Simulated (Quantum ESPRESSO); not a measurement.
Band-structure run of FeP2 (part 1 of 2)

System: FeP2 (Pnnm, 6 atoms in the cell).
Method: Kohn-Sham DFT of a periodic cell, PBEsol, GBRV 1.5 PBEsol, spin-polarised (Quantum ESPRESSO 7.5).

The structure derives from a Materials Project entry.

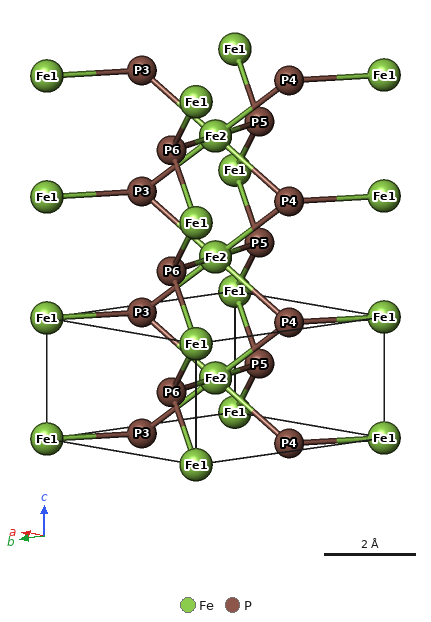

The structure (ball-and-stick view of the cell of the calculation, repeated 1 × 1 × 3, seen at an oblique angle; atoms are numbered from 1 in the order of the input). An atom can appear more than once, as a periodic image. Near neighbours in the periodic cell (some may lie outside the picture): Fe has 6 P at 2.24 Å; P has 3 Fe at 2.24 Å and 1 P at 2.23 Å.

## Input
```
&CONTROL
  calculation = 'scf'
  prefix = 'pwscf'
  outdir = './tmp'
  pseudo_dir = './pseudo'
  tprnfor = .true.
  tstress = .true.
  disk_io = 'low'
/
&SYSTEM
  ibrav = 0
  celldm(1) = 8
  nat = 6
  ntyp = 2
  ecutwfc = 56
  ecutrho = 448
  nbnd = 39
  occupations = 'smearing'
  smearing = 'fd'
  degauss = 0.00367493
  nspin = 2
  starting_magnetization(1) = 0.1875
  starting_magnetization(2) = 0
/
&ELECTRONS
  conv_thr = 1.2d-09
  electron_maxstep = 120
  mixing_beta = 0.3
/
ATOMIC_SPECIES
Fe    55.8450 fe_pbesol_v1.5.uspp.F.UPF
P     30.9738 p_pbesol_v1.5.uspp.F.UPF
CELL_PARAMETERS alat
  1.1617619836669   0.0000000000000   0.0000000000000
  0.0000000000000   1.3291932537112   0.0000000000000
  0.0000000000000   0.0000000000000   0.6414120884397
ATOMIC_POSITIONS crystal
Fe     0.0000000000    0.0000000000    0.0000000000
Fe     0.5000000000    0.5000000000    0.5000000000
P      0.8290004600    0.6305996500    0.0000000000
P      0.1709995400    0.3694003500    0.0000000000
P      0.6709995400    0.1305996500    0.5000000000
P      0.3290004600    0.8694003500    0.5000000000
K_POINTS automatic
6 5 10 0 0 0
```

## File bands.in
```
&CONTROL
  calculation = 'bands'
  prefix = 'pwscf'
  outdir = './tmp'
  pseudo_dir = './pseudo'
  disk_io = 'low'
  verbosity = 'high'
/
&SYSTEM
  ibrav = 0
  celldm(1) = 8
  nat = 6
  ntyp = 2
  ecutwfc = 56
  ecutrho = 448
  nbnd = 39
  occupations = 'smearing'
  smearing = 'fd'
  degauss = 0.00367493
  nspin = 2
  starting_magnetization(1) = 0.1875
  starting_magnetization(2) = 0
/
&ELECTRONS
  conv_thr = 1d-08
  electron_maxstep = 120
  mixing_beta = 0.3
  diago_full_acc = .true.
  startingwfc = 'random'
/
ATOMIC_SPECIES
Fe    55.8450 fe_pbesol_v1.5.uspp.F.UPF
P     30.9738 p_pbesol_v1.5.uspp.F.UPF
CELL_PARAMETERS alat
  1.1617619836669   0.0000000000000   0.0000000000000
  0.0000000000000   1.3291932537112   0.0000000000000
  0.0000000000000   0.0000000000000   0.6414120884397
ATOMIC_POSITIONS crystal
Fe     0.0000000000    0.0000000000    0.0000000000
Fe     0.5000000000    0.5000000000    0.5000000000
P      0.8290004600    0.6305996500    0.0000000000
P      0.1709995400    0.3694003500    0.0000000000
P      0.6709995400    0.1305996500    0.5000000000
P      0.3290004600    0.8694003500    0.5000000000
K_POINTS crystal
60
 0.0000000000  0.0000000000  0.0000000000 1
 0.0000000000  0.0000000000  0.0833333333 1
 0.0000000000  0.0000000000  0.1666666667 1
 0.0000000000  0.0000000000  0.2500000000 1
 0.0000000000  0.0000000000  0.3333333333 1
 0.0000000000  0.0000000000  0.4166666667 1
 0.0000000000  0.0000000000  0.5000000000 1
 0.1666666667  0.0000000000  0.5000000000 1
 0.3333333333  0.0000000000  0.5000000000 1
 0.5000000000  0.0000000000  0.5000000000 1
 0.5000000000  0.0000000000  0.4285714286 1
 0.5000000000  0.0000000000  0.3571428571 1
 0.5000000000  0.0000000000  0.2857142857 1
 0.5000000000  0.0000000000  0.2142857143 1
 0.5000000000  0.0000000000  0.1428571429 1
 0.5000000000  0.0000000000  0.0714285714 1
 0.5000000000  0.0000000000  0.0000000000 1
 0.3333333333  0.0000000000  0.0000000000 1
 0.1666666667  0.0000000000  0.0000000000 1
 0.0000000000  0.0000000000  0.0000000000 1
 0.0000000000  0.1666666667  0.0000000000 1
 0.0000000000  0.3333333333  0.0000000000 1
 0.0000000000  0.5000000000  0.0000000000 1
 0.0000000000  0.5000000000  0.0714285714 1
 0.0000000000  0.5000000000  0.1428571429 1
 0.0000000000  0.5000000000  0.2142857143 1
 0.0000000000  0.5000000000  0.2857142857 1
 0.0000000000  0.5000000000  0.3571428571 1
 0.0000000000  0.5000000000  0.4285714286 1
 0.0000000000  0.5000000000  0.5000000000 1
 0.1250000000  0.5000000000  0.5000000000 1
 0.2500000000  0.5000000000  0.5000000000 1
 0.3750000000  0.5000000000  0.5000000000 1
 0.5000000000  0.5000000000  0.5000000000 1
 0.5000000000  0.5000000000  0.4375000000 1
 0.5000000000  0.5000000000  0.3750000000 1
 0.5000000000  0.5000000000  0.3125000000 1
 0.5000000000  0.5000000000  0.2500000000 1
 0.5000000000  0.5000000000  0.1875000000 1
 0.5000000000  0.5000000000  0.1250000000 1
 0.5000000000  0.5000000000  0.0625000000 1
 0.5000000000  0.5000000000  0.0000000000 1
 0.3750000000  0.5000000000  0.0000000000 1
 0.2500000000  0.5000000000  0.0000000000 1
 0.1250000000  0.5000000000  0.0000000000 1
 0.0000000000  0.5000000000  0.0000000000 1
 0.5000000000  0.0000000000  0.0000000000 1
 0.5000000000  0.1250000000  0.0000000000 1
 0.5000000000  0.2500000000  0.0000000000 1
 0.5000000000  0.3750000000  0.0000000000 1
 0.5000000000  0.5000000000  0.0000000000 1
 0.0000000000  0.5000000000  0.5000000000 1
 0.0000000000  0.3333333333  0.5000000000 1
 0.0000000000  0.1666666667  0.5000000000 1
 0.0000000000  0.0000000000  0.5000000000 1
 0.5000000000  0.0000000000  0.5000000000 1
 0.5000000000  0.1250000000  0.5000000000 1
 0.5000000000  0.2500000000  0.5000000000 1
 0.5000000000  0.3750000000  0.5000000000 1
 0.5000000000  0.5000000000  0.5000000000 1
```

Hardware: 2 threads of Arm Neoverse V1, 24 GiB of memory available, shared host.

Launch command:
```bash
OMP_NUM_THREADS=1 mpirun -n 2 pw.x -nk 2 -in pw.in > pw.out
OMP_NUM_THREADS=1 mpirun -n 2 pw.x -nk 2 -in bands.in > bands.out
```

## Log
```
This program is part of the open-source Quantum ESPRESSO suite
     for quantum simulation of materials; please cite
         "P. Giannozzi et al., J. Phys.:Condens. Matter 21 395502 (2009);
         "P. Giannozzi et al., J. Phys.:Condens. Matter 29 465901 (2017);
         "P. Giannozzi et al., J. Chem. Phys. 152 154105 (2020);
          URL
     in publications or presentations arising from this work. More details at

     Message from routine setup:
     using ibrav=0 with symmetry is DISCOURAGED, use correct ibrav instead

     K-points division:     npool     =       2
     Subspace diagonalization in iterative solution of the eigenvalue problem:
     a serial algorithm will be used

     G-vector sticks info
     --------------------
     sticks:   dense  smooth     PW     G-vecs:    dense   smooth      PW
     Sum        3533    1767    531                81219    28735    4763

     Using Slab Decomposition

     bravais-lattice index     =            0
     lattice parameter (alat)  =       8.0000  a.u.
     unit-cell volume          =     507.1219 (a.u.)^3
     number of atoms/cell      =            6
     number of atomic types    =            2
     number of electrons       =        52.00
     number of Kohn-Sham states=           39
     kinetic-energy cutoff     =      56.0000  Ry
     charge density cutoff     =     448.0000  Ry
     scf convergence threshold =      1.2E-09
     mixing beta               =       0.3000
     number of iterations used =            8  plain     mixing
     Exchange-correlation= SLA  PW   PSX  PSC
                           (   1   4  10   8   0   0   0)

     celldm(1)=   8.000000  celldm(2)=   0.000000  celldm(3)=   0.000000
     celldm(4)=   0.000000  celldm(5)=   0.000000  celldm(6)=   0.000000

     crystal axes: (cart. coord. in units of alat)
               a(1) = (   1.161762   0.000000   0.000000 )
               a(2) = (   0.000000   1.329193   0.000000 )
               a(3) = (   0.000000   0.000000   0.641412 )

     reciprocal axes: (cart. coord. in units 2 pi/alat)
               b(1) = (  0.860762  0.000000  0.000000 )
               b(2) = (  0.000000  0.752336  0.000000 )
               b(3) = (  0.000000  0.000000  1.559060 )

     PseudoPot. # 1 for Fe read from file:
     fe_pbesol_v1.5.uspp.F.UPF
     Pseudo is Ultrasoft + core correction, Zval = 16.0
     Generated by new atomic code, or converted to UPF format
     Using radial grid of  861 points,  6 beta functions with:
                l(1) =   0
                l(2) =   0
                l(3) =   1
                l(4) =   1
                l(5) =   2
                l(6) =   2
     Q(r) pseudized with  8 coefficients,  rinner =    1.000   1.000   1.000
                                                       1.000   1.000

     PseudoPot. # 2 for P  read from file:
     p_pbesol_v1.5.uspp.F.UPF
     Pseudo is Ultrasoft + core correction, Zval =  5.0
     Generated by new atomic code, or converted to UPF format
     Using radial grid of  903 points,  6 beta functions with:
                l(1) =   0
                l(2) =   0
                l(3) =   1
                l(4) =   1
                l(5) =   2
                l(6) =   2
     Q(r) pseudized with  8 coefficients,  rinner =    1.300   1.300   1.300
                                                       1.300   1.300

     atomic species   valence    mass     pseudopotential
     Fe               16.00    55.84500     Fe( 1.00)
     P                 5.00    30.97380     P ( 1.00)

     Starting magnetic structure
     atomic species   magnetization
     Fe              0.188
     P               0.000

      8 Sym. Ops., with inversion, found ( 4 have fractional translation)

   Cartesian axes

     site n.     atom                  positions (alat units)
         1        Fe     tau(   1) = (   0.0000000   0.0000000   0.0000000  )
         2        Fe     tau(   2) = (   0.5808810   0.6645966   0.3207060  )
         3        P      tau(   3) = (   0.9631012   0.8381888   0.0000000  )
         4        P      tau(   4) = (   0.1986608   0.4910045   0.0000000  )
         5        P      tau(   5) = (   0.7795418   0.1735922   0.3207060  )
         6        P      tau(   6) = (   0.3822202   1.1556011   0.3207060  )

     number of k points=    72  Fermi-Dirac smearing, width (Ry)=  0.0037
                       cart. coord. in units 2pi/alat
        k(    1) = (   0.0000000   0.0000000   0.0000000), wk =   0.0033333
        k(    2) = (   0.0000000   0.0000000   0.1559060), wk =   0.0066667
        k(    3) = (   0.0000000   0.0000000   0.3118120), wk =   0.0066667
        k(    4) = (   0.0000000   0.0000000   0.4677180), wk =   0.0066667
        k(    5) = (   0.0000000   0.0000000   0.6236240), wk =   0.0066667
        k(    6) = (   0.0000000   0.0000000  -0.7795301), wk =   0.0033333
        k(    7) = (   0.0000000   0.1504672   0.0000000), wk =   0.0066667
        k(    8) = (   0.0000000   0.1504672   0.1559060), wk =   0.0133333
        k(    9) = (   0.0000000   0.1504672   0.3118120), wk =   0.0133333
        k(   10) = (   0.0000000   0.1504672   0.4677180), wk =   0.0133333
        k(   11) = (   0.0000000   0.1504672   0.6236240), wk =   0.0133333
        k(   12) = (   0.0000000   0.1504672  -0.7795301), wk =   0.0066667
        k(   13) = (   0.0000000   0.3009344   0.0000000), wk =   0.0066667
        k(   14) = (   0.0000000   0.3009344   0.1559060), wk =   0.0133333
        k(   15) = (   0.0000000   0.3009344   0.3118120), wk =   0.0133333
        k(   16) = (   0.0000000   0.3009344   0.4677180), wk =   0.0133333
        k(   17) = (   0.0000000   0.3009344   0.6236240), wk =   0.0133333
        k(   18) = (   0.0000000   0.3009344  -0.7795301), wk =   0.0066667
        k(   19) = (   0.1434603   0.0000000   0.0000000), wk =   0.0066667
        k(   20) = (   0.1434603   0.0000000   0.1559060), wk =   0.0133333
        k(   21) = (   0.1434603   0.0000000   0.3118120), wk =   0.0133333
        k(   22) = (   0.1434603   0.0000000   0.4677180), wk =   0.0133333
        k(   23) = (   0.1434603   0.0000000   0.6236240), wk =   0.0133333
        k(   24) = (   0.1434603   0.0000000  -0.7795301), wk =   0.0066667
        k(   25) = (   0.1434603   0.1504672   0.0000000), wk =   0.0133333
        k(   26) = (   0.1434603   0.1504672   0.1559060), wk =   0.0266667
        k(   27) = (   0.1434603   0.1504672   0.3118120), wk =   0.0266667
        k(   28) = (   0.1434603   0.1504672   0.4677180), wk =   0.0266667
        k(   29) = (   0.1434603   0.1504672   0.6236240), wk =   0.0266667
        k(   30) = (   0.1434603   0.1504672  -0.7795301), wk =   0.0133333
        k(   31) = (   0.1434603   0.3009344   0.0000000), wk =   0.0133333
        k(   32) = (   0.1434603   0.3009344   0.1559060), wk =   0.0266667
        k(   33) = (   0.1434603   0.3009344   0.3118120), wk =   0.0266667
        k(   34) = (   0.1434603   0.3009344   0.4677180), wk =   0.0266667
        k(   35) = (   0.1434603   0.3009344   0.6236240), wk =   0.0266667
        k(   36) = (   0.1434603   0.3009344  -0.7795301), wk =   0.0133333
        k(   37) = (   0.2869205   0.0000000   0.0000000), wk =   0.0066667
        k(   38) = (   0.2869205   0.0000000   0.1559060), wk =   0.0133333
        k(   39) = (   0.2869205   0.0000000   0.3118120), wk =   0.0133333
        k(   40) = (   0.2869205   0.0000000   0.4677180), wk =   0.0133333
        k(   41) = (   0.2869205   0.0000000   0.6236240), wk =   0.0133333
        k(   42) = (   0.2869205   0.0000000  -0.7795301), wk =   0.0066667
        k(   43) = (   0.2869205   0.1504672   0.0000000), wk =   0.0133333
        k(   44) = (   0.2869205   0.1504672   0.1559060), wk =   0.0266667
        k(   45) = (   0.2869205   0.1504672   0.3118120), wk =   0.0266667
        k(   46) = (   0.2869205   0.1504672   0.4677180), wk =   0.0266667
        k(   47) = (   0.2869205   0.1504672   0.6236240), wk =   0.0266667
        k(   48) = (   0.2869205   0.1504672  -0.7795301), wk =   0.0133333
        k(   49) = (   0.2869205   0.3009344   0.0000000), wk =   0.0133333
        k(   50) = (   0.2869205   0.3009344   0.1559060), wk =   0.0266667
        k(   51) = (   0.2869205   0.3009344   0.3118120), wk =   0.0266667
        k(   52) = (   0.2869205   0.3009344   0.4677180), wk =   0.0266667
        k(   53) = (   0.2869205   0.3009344   0.6236240), wk =   0.0266667
        k(   54) = (   0.2869205   0.3009344  -0.7795301), wk =   0.0133333
        k(   55) = (  -0.4303808   0.0000000   0.0000000), wk =   0.0033333
        k(   56) = (  -0.4303808   0.0000000   0.1559060), wk =   0.0066667
        k(   57) = (  -0.4303808   0.0000000   0.3118120), wk =   0.0066667
        k(   58) = (  -0.4303808   0.0000000   0.4677180), wk =   0.0066667
        k(   59) = (  -0.4303808   0.0000000   0.6236240), wk =   0.0066667
        k(   60) = (  -0.4303808   0.0000000  -0.7795301), wk =   0.0033333
```

Run time: the PBEsol band structure behind this (6 atoms in its input) needed 14 min of wall time on 2 MPI ranks of Arm Neoverse V1. The machine was shared, so the time is rough.
